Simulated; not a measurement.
## Run report: SiC, geometry relaxation (part 1 of 2)

System: SiC (8 atoms in the cell).
Method: DFT, PBE, plane waves, PAW, no spin polarisation.

The structure derives from a Materials Project entry. Some settings of this run were made unusual or wrong on purpose.

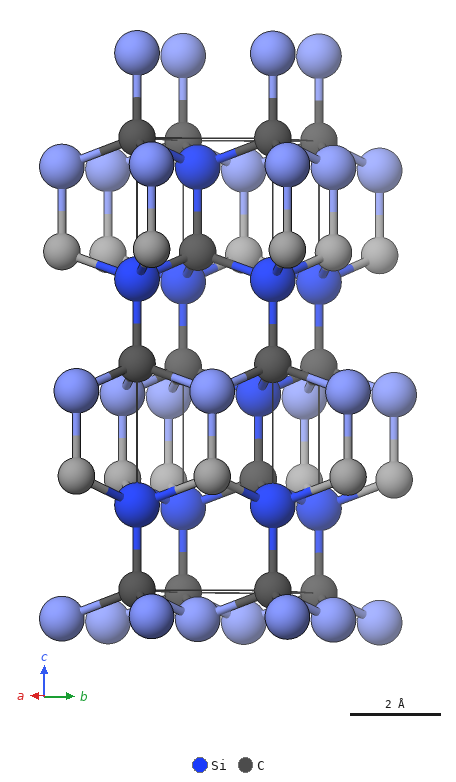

The input geometry (ball-and-stick view of the cell of the calculation, seen at an oblique angle; neighbours outside the cell are drawn fainter). Near neighbours in the crystal (not all of them lie inside the picture): Si has 4 C at 1.88 to 1.89 Å; C has 4 Si at 1.88 to 1.89 Å.

The input:
```yaml
crystal:
  lattice:
    - [3.07569415, 0.0, 0.0]
    - [-1.53784707, 2.66362927, 0.0]
    - [0.0, 0.0, 10.07064648]
  atoms:
    - { symbol: Si, position: [0.66666667, 0.33333333, 0.93784198] }
    - { symbol: Si, position: [0.33333333, 0.66666667, 0.43784198] }
    - { symbol: Si, position: [0.0, 0.0, 0.68789438] }
    - { symbol: Si, position: [0.0, 0.0, 0.18789438] }
    - { symbol: C, position: [0.66666667, 0.33333333, 0.74980259] }
    - { symbol: C, position: [0.33333333, 0.66666667, 0.24980259] }
    - { symbol: C, position: [0.0, 0.0, 0.50046005] }
    - { symbol: C, position: [0.0, 0.0, 0.00046005] }
basis:
  ecutwfc: 420
kpoints:
  mp_grid: { grid: [12, 11, 5] }
hamiltonian:
  xc: pbe
scf:
  occupations: { method: gaussian, width: 0.02 }
  max_iter: 80
output:
  forces: true
  eigenvalues: true
  stress: true
relax:
  adjacent_minimum: "off"
  f_tol: 0.005
  max_steps: 80
  cell: { stress_tol: 0.05 }
```

Machine: 4 threads of Intel Xeon @ 2.50GHz (Skylake/Cascade Lake), 189 GiB of memory available, shared host.

Launch command:
```bash
dft run input.yaml --threads 4 --pin off --max-ram 8192MiB --backend cpu --events-out ev --progress --plain --runs-dir out
```

Output:
```
Warning: crystal.symmetry: narrowed to the stabiliser of the k-point mesh — unitary ops 12 → 2; excluded 10 operations that carry a point of the 12×11×5 mesh (shift [0, 0, 0]) off the mesh (the run samples exactly the mesh kpoints.mp_grid names, as under crystal.symmetry.detect: false, and its converged state has the mesh's symmetry, not the crystal's; ε∞, the Born charges and the force constants of a linear response (`dielectric:` by the response, `phonons.method: dfpt`) are averaged over those of the crystal's operations that the state keeps within a tolerance, where `mesh_tensors`, `unaveraged_element` or `gamma_mean_max_change_ev_ang2` stands beside them; a row that `dielectric.field_direction` solves alone is averaged likewise, with nothing beside; a Γ-centred mesh of equal divisions is mapped onto itself by every operation and keeps the whole group, as does a half-shifted one under kpoints.further_shifts: images)
The last accepted step is kept in [file] (removed where the run ends without a failure and the disk answers)
Engine: dft, x86_64-unknown-linux-gnu
Pseudopotentials: kind: paw
Pseudopotential: Si, paw, valence charge 4, recommended cutoff 420 eV (normal), Si.paw
Pseudopotential: C, paw, valence charge 4, recommended cutoff 420 eV (normal), C.paw
Functional definition: PBE
  parameter kappa = 0.804
  parameter beta = 0.06672455060314922
  exchange = pbe_x(kappa = kappa, mu = beta*pi^2/3)
  correlation = pbe_c(beta = beta)
Crystal: 8 atoms, lattice volume = 82.504 Å³
Basis set: ecut = 420 eV, 1605 PW (Γ), exchange–correlation on 48×48×144 points (8 copies of the dense FFT grid, shifted against one another)
Bands: 24, of which v1, the nominal top of the filled ones, is band 16 counted from 1 (15 counted from 0)
Symmetry: 2 space group operations
k-points: 201 of 660 (time reversal used)
Non-local potential: Si, projectors of the file, l = 0: 2, l = 1: 2, l = 2: 2
Non-local potential: C, projectors of the file, l = 0: 2, l = 1: 2, l = 2: 1
PAW form: soft (Blöchl's): semilocal exchange-correlation on the pseudo side does not see the compensation charge
PAW one-centre angular grid: Si, 110 points (default); XC on 64 Gauss nodes
PAW one-centre angular grid: C, 110 points (default); XC on 64 Gauss nodes
Initial density: superposition of atomic densities (neutral atoms: chi_scale 0, normalization atom), corrected by the library's trained network
Initial wavefunctions: pseudopotential atomic-orbital guess
Functional: x = pbe(κ = 0.804, μ = 0.2195149727645171), c = pbe(β = 0.06672455060314922)
SCF iter   1: F=—  HF=-3548.628716 eV  |F-HF|=—  |Δ(HF+E_count)|=         —  Δρ=2.69e-3  dr2=6.41e-3  ethr=1.77e-3  ⟨swp⟩=6.5  Hψ=27085  notcnv=0
preconditioner: auto → none  [insulator: Δε(μ)=2.199 eV  Ē_g=11.958 eV  σ=0.020 eV  W_gap=1.00  n_scr=6 (ndim 8)  ℏωp=23.1 eV  f_vac=0.000  D(μ)=0.00/eV (n_scr^D=0)  ε∞_Penn≈4.7]
SCF iter   2: F=—  HF=-3548.628388 eV  |F-HF|=—  |Δ(HF+E_count)|=   3.28e-4  Δρ=7.54e-4  dr2=2.33e-4  ethr=2.00e-5  ⟨swp⟩=2.3  Hψ=10242  notcnv=0  defer=566
SCF iter   3: F=—  HF=-3548.628601 eV  |F-HF|=—  |Δ(HF+E_count)|=   2.13e-4  Δρ=3.02e-4  dr2=3.22e-5  ethr=7.27e-7  ⟨swp⟩=2.3  Hψ=7608  notcnv=0  defer=566
SCF iter   4: F=—  HF=-3548.628573 eV  |F-HF|=—  |Δ(HF+E_count)|=   2.88e-5  Δρ=4.55e-5  dr2=2.94e-6  ethr=1.01e-7  ⟨swp⟩=2.0  Hψ=7346  notcnv=0  defer=566
SCF iter   5: F=—  HF=-3548.628573 eV  |F-HF|=—  |Δ(HF+E_count)|=   3.33e-7  Δρ=1.49e-5  dr2=2.06e-7  ethr=9.19e-9  ⟨swp⟩=2.0  Hψ=6487  notcnv=0  defer=566
SCF iter   6: F=-3548.628573 eV  HF=-3548.628573 eV  |F-HF|=1.18e-8  |Δ(HF+E_count)|=   1.49e-7  Δρ=4.00e-6  dr2=7.87e-9  ethr=3.13e-10  ⟨swp⟩=9.4  Hψ=22086  notcnv=0
SCF 1 converged in 6 iterations: F = -3548.628573 eV  dr2 = 7.87e-9
  greatest PAW one-centre occupation: 0.646 electrons in one spin orbital (limit 2), on the C atom at site 5 (counted from 0), in its partial waves of l = 0
relax step   1: F+E_penalty+E_count = -3548.62857308 eV  Δ(F+E_penalty+E_count) = +0.000e0 eV  max|allowed force component| = 6.173e-3 eV/Å  Δτ_max = 0.0000 Å  P = +3.921 GPa  Ω = 82.504 Å³  (6 SCF iters, dr2 threshold 1.00e-7 eV, accepted)
Crystal: 8 atoms, lattice volume = 83.284 Å³
Initial density: handed on by an earlier stage of this run
Initial wavefunctions: those handed on with the density
iter 1 solved again at ethr=1.83e-5 eV; its pass at ethr=3.10e-3 eV (dr2=5.87e-3 eV) is discarded
SCF iter   1: F=—  HF=-3548.642882 eV  |F-HF|=—  |Δ(HF+E_count)|=         —  Δρ=2.34e-3  dr2=5.64e-3  ethr=1.83e-5  ⟨swp⟩=3.0  Hψ=23998  notcnv=0
preconditioner: auto → none  [insulator: Δε(μ)=2.201 eV  Ē_g=11.888 eV  σ=0.020 eV  W_gap=1.00  n_scr=6 (ndim 8)  ℏωp=23.0 eV  f_vac=0.000  D(μ)=0.00/eV (n_scr^D=0)  ε∞_Penn≈4.7]
SCF iter   2: F=—  HF=-3548.641150 eV  |F-HF|=—  |Δ(HF+E_count)|=   1.73e-3  Δρ=4.00e-4  dr2=1.67e-4  ethr=1.76e-5  ⟨swp⟩=2.2  Hψ=8776  notcnv=0
SCF iter   3: F=—  HF=-3548.641017 eV  |F-HF|=—  |Δ(HF+E_count)|=   1.32e-4  Δρ=1.21e-4  dr2=9.84e-6  ethr=5.21e-7  ⟨swp⟩=2.5  Hψ=8189  notcnv=0
iter 4 did not close the SCF: its close was put off for the readings that it lacked (scf_convergence_deferred on its scf_iter line)
SCF iter   4: F=-3548.641018 eV  HF=-3548.641018 eV  |F-HF|=7.41e-8  |Δ(HF+E_count)|=   5.93e-7  Δρ=1.59e-5  dr2=2.38e-7  ethr=3.08e-8  ⟨swp⟩=2.1  Hψ=8059  notcnv=0
iter 5 did not close the SCF: its close was put off for the readings that it lacked (scf_convergence_deferred on its scf_iter line)
SCF iter   5: F=-3548.641018 eV  HF=-3548.641018 eV  |F-HF|=1.60e-8  |Δ(HF+E_count)|=   3.22e-8  Δρ=5.24e-6  dr2=3.67e-8  ethr=7.43e-10  ⟨swp⟩=2.4  Hψ=7423  notcnv=0
SCF iter   6: F=-3548.641018 eV  HF=-3548.641018 eV  |F-HF|=2.18e-9  |Δ(HF+E_count)|=   3.52e-9  Δρ=1.75e-6  dr2=4.29e-9  ethr=1.15e-10  ⟨swp⟩=2.1  Hψ=14887  notcnv=0
SCF 2 converged in 6 iterations: F = -3548.641018 eV  dr2 = 4.29e-9
  greatest PAW one-centre occupation: 0.645 electrons in one spin orbital (limit 2), on the C atom at site 5 (counted from 0), in its partial waves of l = 0
relax step   2: F+E_penalty+E_count = -3548.64101792 eV  Δ(F+E_penalty+E_count) = -1.244e-2 eV  max|allowed force component| = 5.806e-3 eV/Å  Δτ_max = 0.0002 Å  P = +1.779 GPa  Ω = 83.284 Å³  energy of the carried Pulay correction = -1.399e-3 eV  (6 SCF iters, dr2 threshold 8.00e-7 eV, accepted)
Crystal: 8 atoms, lattice volume = 83.945 Å³
Basis set: ecut = 420 eV, 1629 PW (Γ), exchange–correlation on 48×48×144 points (8 copies of the dense FFT grid, shifted against one another)
iter 1 solved again at ethr=1.29e-5 eV; its pass at ethr=3.10e-3 eV (dr2=4.13e-3 eV) is discarded
SCF iter   1: F=—  HF=-3548.644911 eV  |F-HF|=—  |Δ(HF+E_count)|=         —  Δρ=1.95e-3  dr2=3.96e-3  ethr=1.29e-5  ⟨swp⟩=2.9  Hψ=23708  notcnv=0
preconditioner: auto → none  [insulator: Δε(μ)=2.201 eV  Ē_g=11.832 eV  σ=0.020 eV  W_gap=1.00  n_scr=6 (ndim 8)  ℏωp=22.9 eV  f_vac=0.000  D(μ)=0.00/eV (n_scr^D=0)  ε∞_Penn≈4.8]
SCF iter   2: F=—  HF=-3548.643700 eV  |F-HF|=—  |Δ(HF+E_count)|=   1.21e-3  Δρ=3.33e-4  dr2=1.17e-4  ethr=1.24e-5  ⟨swp⟩=2.1  Hψ=7873  notcnv=0
SCF iter   3: F=—  HF=-3548.643567 eV  |F-HF|=—  |Δ(HF+E_count)|=   1.33e-4  Δρ=1.01e-4  dr2=6.97e-6  ethr=3.65e-7  ⟨swp⟩=2.6  Hψ=8186  notcnv=0
iter 4 did not close the SCF: its close was put off for the readings that it lacked (scf_convergence_deferred on its scf_iter line)
SCF iter   4: F=-3548.643567 eV  HF=-3548.643567 eV  |F-HF|=1.96e-8  |Δ(HF+E_count)|=   4.29e-7  Δρ=1.27e-5  dr2=1.30e-7  ethr=2.18e-8  ⟨swp⟩=2.1  Hψ=8065  notcnv=0
iter 5 did not close the SCF: its close was put off for the readings that it lacked (scf_convergence_deferred on its scf_iter line)
SCF iter   5: F=-3548.643567 eV  HF=-3548.643567 eV  |F-HF|=3.90e-9  |Δ(HF+E_count)|=   3.06e-8  Δρ=3.87e-6  dr2=1.52e-8  ethr=4.06e-10  ⟨swp⟩=2.2  Hψ=7479  notcnv=0
SCF iter   6: F=-3548.643567 eV  HF=-3548.643567 eV  |F-HF|=2.28e-9  |Δ(HF+E_count)|=   4.29e-9  Δρ=1.21e-6  dr2=3.19e-9  ethr=4.76e-11  ⟨swp⟩=2.0  Hψ=13822  notcnv=0
SCF 3 converged in 6 iterations: F = -3548.643567 eV  dr2 = 3.19e-9
  greatest PAW one-centre occupation: 0.644 electrons in one spin orbital (limit 2), on the C atom at site 5 (counted from 0), in its partial waves of l = 0
relax step   3: F+E_penalty+E_count = -3548.64356727 eV  Δ(F+E_penalty+E_count) = -2.549e-3 eV  max|allowed force component| = 2.581e-4 eV/Å  Δτ_max = 0.0002 Å  P = +0.040 GPa  Ω = 83.945 Å³  energy of the carried Pulay correction = -2.573e-3 eV  (6 SCF iters, dr2 threshold 8.00e-7 eV, accepted)
Crystal: 8 atoms, lattice volume = 83.960 Å³
iter 1 solved again at ethr=1.14e-8 eV; its pass at ethr=3.10e-3 eV (dr2=3.66e-6 eV) is discarded
SCF iter   1: F=—  HF=-3548.643653 eV  |F-HF|=—  |Δ(HF+E_count)|=         —  Δρ=7.77e-5  dr2=4.57e-6  ethr=1.14e-8  ⟨swp⟩=2.0  Hψ=25196  notcnv=0
preconditioner: auto → none  [insulator: Δε(μ)=2.225 eV  Ē_g=11.841 eV  σ=0.020 eV  W_gap=1.00  n_scr=6 (ndim 8)  ℏωp=22.9 eV  f_vac=0.000  D(μ)=0.00/eV (n_scr^D=0)  ε∞_Penn≈4.7]
SCF iter   2: F=—  HF=-3548.643543 eV  |F-HF|=—  |Δ(HF+E_count)|=   1.10e-4  Δρ=2.76e-5  dr2=3.82e-7  ethr=1.14e-8  ⟨swp⟩=2.0  Hψ=7433  notcnv=0
SCF iter   3: F=—  HF=-3548.643543 eV  |F-HF|=—  |Δ(HF+E_count)|=   5.97e-8  Δρ=7.14e-6  dr2=3.12e-8  ethr=1.19e-9  ⟨swp⟩=2.7  Hψ=8245  notcnv=0
iter 4 did not close the SCF: its close was put off for the readings that it lacked (scf_convergence_deferred on its scf_iter line)
SCF iter   4: F=-3548.643543 eV  HF=-3548.643543 eV  |F-HF|=2.20e-9  |Δ(HF+E_count)|=  6.13e-10  Δρ=2.48e-6  dr2=5.01e-9  ethr=9.74e-11  ⟨swp⟩=2.0  Hψ=6837  notcnv=0
iter 5 did not close the SCF: its close was put off for the readings that it lacked (scf_convergence_deferred on its scf_iter line)
SCF iter   5: F=-3548.643543 eV  HF=-3548.643543 eV  |F-HF|=1.44e-10  |Δ(HF+E_count)|=  4.68e-11  Δρ=7.85e-7  dr2=1.83e-10  ethr=1.57e-11  ⟨swp⟩=2.0  Hψ=6619  notcnv=0
SCF iter   6: F=-3548.643543 eV  HF=-3548.643543 eV  |F-HF|=4.55e-12  |Δ(HF+E_count)|=  1.64e-10  Δρ=1.00e-7  dr2=3.97e-12  ethr=1.00e-12  ⟨swp⟩=1.0  Hψ=13560  notcnv=0
SCF 4 converged in 6 iterations: F = -3548.643543 eV  dr2 = 3.97e-12
relax step   4: F+E_penalty+E_count = -3548.64354298 eV  Δ(F+E_penalty+E_count) = +2.429e-5 eV  max|allowed force component| = 3.401e-3 eV/Å  Δτ_max = 0.0002 Å  P = +0.000 GPa  Ω = 83.960 Å³  energy of the carried Pulay correction = -2.600e-3 eV  (6 SCF iters, dr2 threshold 1.68e-8 eV, accepted)
iter 1 solved again at ethr=1.53e-9 eV; its pass at ethr=3.10e-3 eV (dr2=4.88e-7 eV) is discarded
SCF iter   1: F=—  HF=-3548.643656 eV  |F-HF|=—  |Δ(HF+E_count)|=         —  Δρ=3.09e-5  dr2=6.32e-7  ethr=1.53e-9  ⟨swp⟩=2.4  Hψ=26569  notcnv=0
preconditioner: auto → none  [insulator: Δε(μ)=2.224 eV  Ē_g=11.841 eV  σ=0.020 eV  W_gap=1.00  n_scr=6 (ndim 8)  ℏωp=22.9 eV  f_vac=0.000  D(μ)=0.00/eV (n_scr^D=0)  ε∞_Penn≈4.7]
SCF iter   2: F=—  HF=-3548.643548 eV  |F-HF|=—  |Δ(HF+E_count)|=   1.09e-4  Δρ=1.33e-5  dr2=1.01e-7  ethr=1.53e-9  ⟨swp⟩=2.0  Hψ=8000  notcnv=0
SCF iter   3: F=—  HF=-3548.643548 eV  |F-HF|=—  |Δ(HF+E_count)|=   1.26e-8  Δρ=3.94e-6  dr2=2.53e-8  ethr=3.15e-10  ⟨swp⟩=2.4  Hψ=7584  notcnv=0
iter 4 did not close the SCF: its close was put off for the readings that it lacked (scf_convergence_deferred on its scf_iter line)
SCF iter   4: F=-3548.643548 eV  HF=-3548.643548 eV  |F-HF|=1.95e-10  |Δ(HF+E_count)|=   5.42e-9  Δρ=1.30e-6  dr2=5.16e-10  ethr=7.89e-11  ⟨swp⟩=2.0  Hψ=6626  notcnv=0
iter 5 did not close the SCF: its close was put off for the readings that it lacked (scf_convergence_deferred on its scf_iter line)
SCF iter   5: F=-3548.643548 eV  HF=-3548.643548 eV  |F-HF|=2.00e-11  |Δ(HF+E_count)|=  2.35e-10  Δρ=3.53e-7  dr2=3.84e-11  ethr=1.61e-12  ⟨swp⟩=2.6  Hψ=8335  notcnv=0
SCF iter   6: F=-3548.643548 eV  HF=-3548.643548 eV  |F-HF|=9.09e-13  |Δ(HF+E_count)|=  2.77e-11  Δρ=5.73e-8  dr2=1.66e-12  ethr=1.00e-12  ⟨swp⟩=1.0  Hψ=10452  notcnv=0
SCF 5 converged in 6 iterations: F = -3548.643548 eV  dr2 = 1.66e-12
relax step   5: F+E_penalty+E_count = -3548.64354773 eV  Δ(F+E_penalty+E_count) = -4.750e-6 eV  max|allowed force component| = 3.044e-4 eV/Å  Δτ_max = 0.0002 Å  P = -0.000 GPa  Ω = 83.960 Å³  energy of the carried Pulay correction = -2.600e-3 eV  (6 SCF iters, dr2 threshold 1.23e-8 eV, accepted)
Initial wavefunctions: pseudopotential atomic-orbital guess (no wavefunctions were taken with the density)
iter 1 solved again at ethr=7.82e-8 eV; its pass at ethr=3.10e-3 eV (dr2=2.50e-5 eV) is discarded
SCF iter   1: F=—  HF=-3548.646526 eV  |F-HF|=—  |Δ(HF+E_count)|=         —  Δρ=8.18e-5  dr2=8.90e-7  ethr=7.82e-8  ⟨swp⟩=3.0  Hψ=41103  notcnv=0
SCF iter   2: F=—  HF=-3548.646421 eV  |F-HF|=—  |Δ(HF+E_count)|=   1.06e-4  Δρ=4.04e-5  dr2=1.69e-7  ethr=2.78e-9  ⟨swp⟩=2.0  Hψ=7990  notcnv=0
SCF iter   3: F=—  HF=-3548.646421 eV  |F-HF|=—  |Δ(HF+E_count)|=   6.62e-7  Δρ=6.92e-6  dr2=5.83e-9  ethr=5.29e-10  ⟨swp⟩=2.1  Hψ=8042  notcnv=0
SCF iter   4: F=—  HF=-3548.646421 eV  |F-HF|=—  |Δ(HF+E_count)|=   2.05e-8  Δρ=6.14e-7  dr2=1.27e-10  ethr=1.82e-11  ⟨swp⟩=2.0  Hψ=8040  notcnv=0
iter 5 did not close the SCF: its close was put off for the readings that it lacked (scf_convergence_deferred on its scf_iter line)
SCF iter   5: F=-3548.646421 eV  HF=-3548.646421 eV  |F-HF|=5.32e-11  |Δ(HF+E_count)|=  1.00e-10  Δρ=1.64e-7  dr2=6.58e-11  ethr=1.00e-12  ⟨swp⟩=2.1  Hψ=6605  notcnv=0
SCF iter   6: F=-3548.646421 eV  HF=-3548.646421 eV  |F-HF|=2.27e-12  |Δ(HF+E_count)|=  1.27e-11  Δρ=3.99e-8  dr2=2.64e-12  ethr=1.00e-12  ⟨swp⟩=3.0  Hψ=16044  notcnv=0
SCF 6 converged in 6 iterations: F = -3548.646421 eV  dr2 = 2.64e-12
relax step   6: F+E_penalty+E_count = -3548.64642119 eV  Δ(F+E_penalty+E_count) = -2.873e-3 eV  max|allowed force component| = 2.826e-4 eV/Å  Δτ_max = 0.0000 Å  P = +0.057 GPa  Ω = 83.960 Å³  stress off target by 5.80e-2 GPa  SCF on the basis re-selected at this cell (its energy is not comparable with the rows above)  (6 SCF iters)
basis re-selected at this cell: Δ(F+E_penalty+E_count) = -2.873e-3 eV, ΔP = +0.057 GPa vs the last step (what re-selecting the basis moved, of the pressure what is left beyond the Pulay correction that the steps carried, after the strain that the cell walked since its last selection, with what the two solves' SCF thresholds leave and, on support functions, any second-order correction that the steps lacked; it is no measure of the basis error at this ecutwfc). This SCF's stress stands 5.80e-2 GPa from its target on what of the cell is left free (relax.cell.stress_tol is 5.00e-2 GPa) and its largest allowed force component is 2.83e-4 eV/Å (relax.f_tol is 5.00e-3 eV/Å): not within both, so this SCF does not close the relaxation
Crystal: 8 atoms, lattice volume = 83.982 Å³
iter 1 solved again at ethr=1.39e-8 eV; its pass at ethr=3.10e-3 eV (dr2=4.45e-6 eV) is discarded
```

The run behind this (8 atoms in its input) took 2.3 min of wall time on 4 threads of Intel Xeon at 2.5 GHz (Skylake/Cascade Lake). The machine was shared, and the program was a development build.
